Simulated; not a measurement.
# Which transitions make the dielectric constant of AgBr?

AgBr in the cubic space group Fm3̄m, a = 5.740 Å. The run used PBE, for independent particles, on a mesh of 8 × 8 × 8 k-points, with Gaussian lines of 0.47 eV full width.

By the Kramers–Kronig relation, ε₂ at all energies fixes ε₁ at zero, which with the ions held still is ε∞.

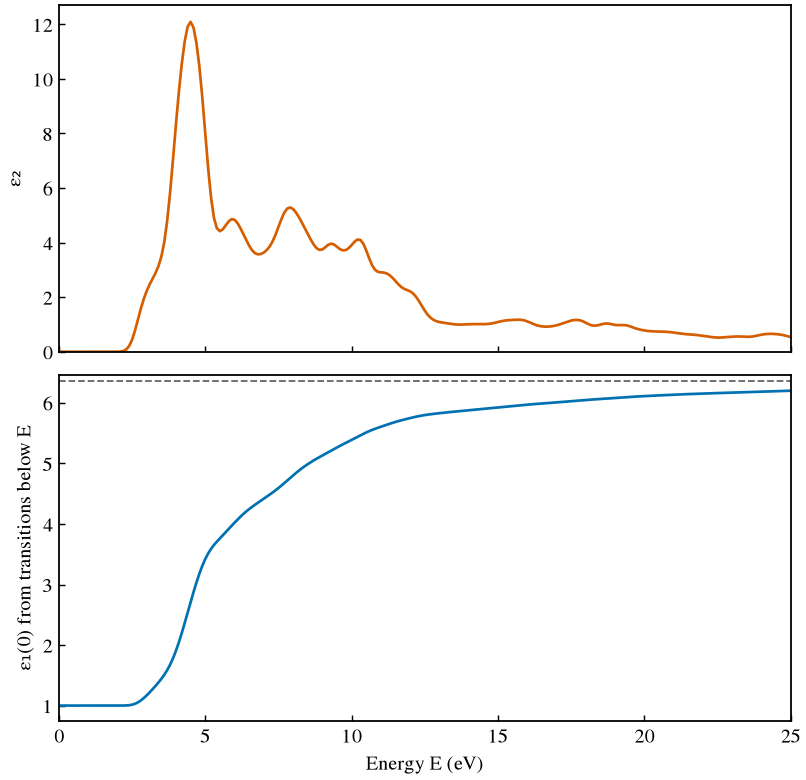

The lower curve adds up the transitions by ε₁(0) = 1 + (2/π) ∫ ε₂(E)/E dE, from zero to the energy on the axis. The dashed line marks where the run's own curve of ε₁ starts, 6.37. Transitions to still higher bands, which that curve lacks, take ε∞ to 6.42. Half of what exceeds 1 is reached at 5.4 eV; transitions above 8 eV add 1.61. The integral ends at 6.20, so a small part comes from transitions beyond the plot. Weighted with E instead of 1/E, the same integral counts electrons: up to 25 eV it comes to 10.9 electrons for each AgBr.

Without local fields ε∞ as a rule comes out larger than with them. Excitons are missing, so measured absorption is stronger near its onset. PBE as a rule gives too small a gap, and with it too large a dielectric constant.

Unless a measurement is named, the values are calculated.

Run time: 1.7 s on 16 threads of Arm Neoverse V2, shared host (SCF and optical response, PBE, AgBr, 2 atoms, k-mesh 7×7×7, cutoff 420 eV, dense mesh 8×8×8).
